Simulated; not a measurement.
# Reflectivity of TiSi₂

Zhiqinite (TiSi₂), orthorhombic, space group Fddd (No. 70), a = 4.773 Å, b = 8.236 Å and c = 8.523 Å. The response was computed with PBE, from independent transitions between the bands, on a mesh of 10 × 10 × 10 k-points. The carriers enter as a Drude term with a damping of 0.05 eV, which is set by hand. The field points along the crystal's 4.77 Å period.

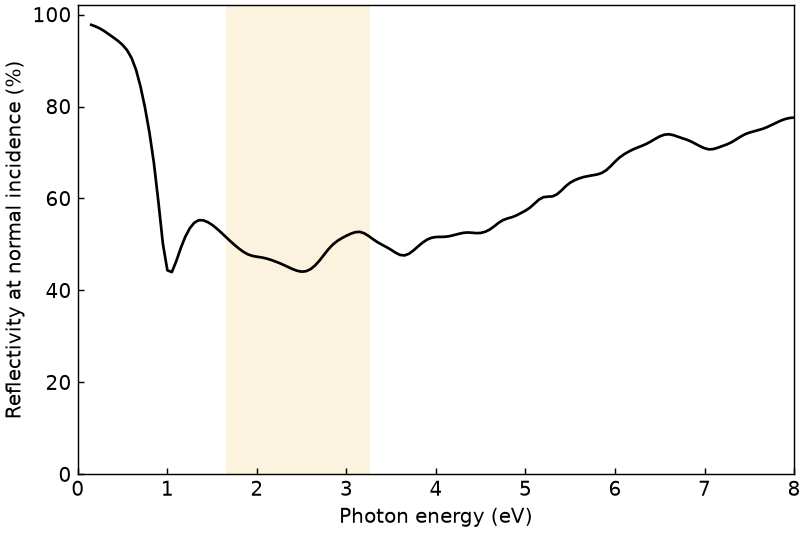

At 0.5 eV the metal reflects 93 % of the light. Within the visible range (shaded) the value runs between 44 and 53 %. The carriers alone would have a plasma energy of 5.2 eV; transitions between bands shape the curve as well.

Local fields are left out.

Measured cost: 85 s on 4 threads of Arm Neoverse V2, shared host (SCF and optical response, PBE, TiSi2, 6 atoms, k-mesh 7×7×7, cutoff 420 eV, dense mesh 10×10×10).
